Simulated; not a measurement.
# Which magnetic order has the lowest energy in Fe₃Ge?

Fe₃Ge, hexagonal, space group P6₃/mmc (No. 194), with a = 5.169 Å and c = 4.222 Å. Several collinear patterns were run to self-consistency, and a Heisenberg model was made from the exchange couplings of one of them. Level: PBE.

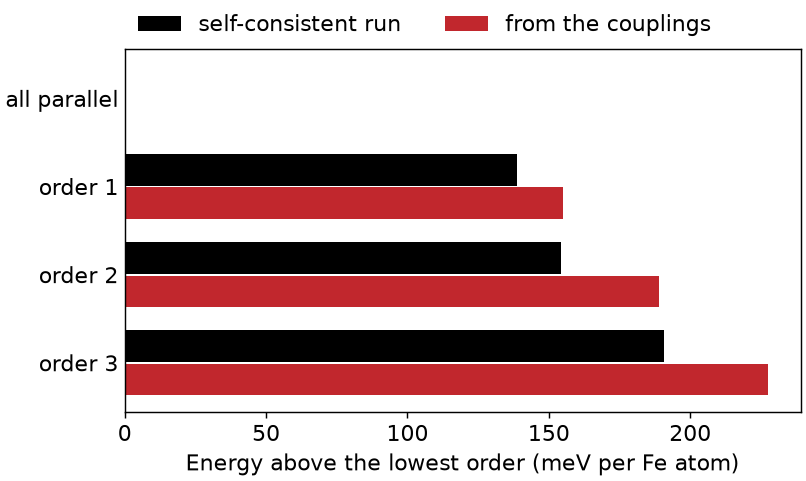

The table tells how many Fe neighbours at a given distance are antiparallel, on average over the atoms, for the strongest couplings that tell these orders apart (J in meV). Turning one neighbour from parallel to antiparallel adds 2J to the energy per atom. Other couplings, not listed, change the energies by up to 12.1 meV.

| order | of 2 at 2.50 Å (J = 22.8) | of 4 at 2.56 Å (J = 20.9) | of 2 at 2.67 Å (J = 24.4) | self-consistent (meV) | from couplings (meV) |
| --- | --- | --- | --- | --- | --- |
| all parallel | 0 | 0 | 0 | 0.00 | 0.00 |
| order 1 | 0 | 4 | 0 | 138.8 | 155.1 |
| order 2 | 1.3 | 1.3 | 1.3 | 154.3 | 188.8 |
| order 3 | 1.3 | 2.7 | 1.3 | 190.8 | 227.6 |

Of the four collinear orders, the one with all moments parallel is lowest. Order 3 costs the most, 190.8 meV. Other patterns weren't tried. The couplings, taken from small rotations in the lowest state, give these energies only roughly: they are off by up to 36.9 meV. The measured Curie temperature is about 650 K (arXiv:2309.06399).

Unless a measurement is named, the values are calculated.

Measured cost of the runs behind these results (PBE, spin-polarised, Fe3Ge, 8 atoms, k-mesh 8×8×8, cutoff 420 eV), all on 8 threads of Arm Neoverse V2, shared host:

| run | runs | wall time |
| --- | --- | --- |
| SCF | 4 | 9.3 to 92 s each |
| SCF, exchange couplings and bands, from a saved state | 1 | 28 min |

Each time is that of one step. Some steps read the files of earlier runs, which need not all be listed here.
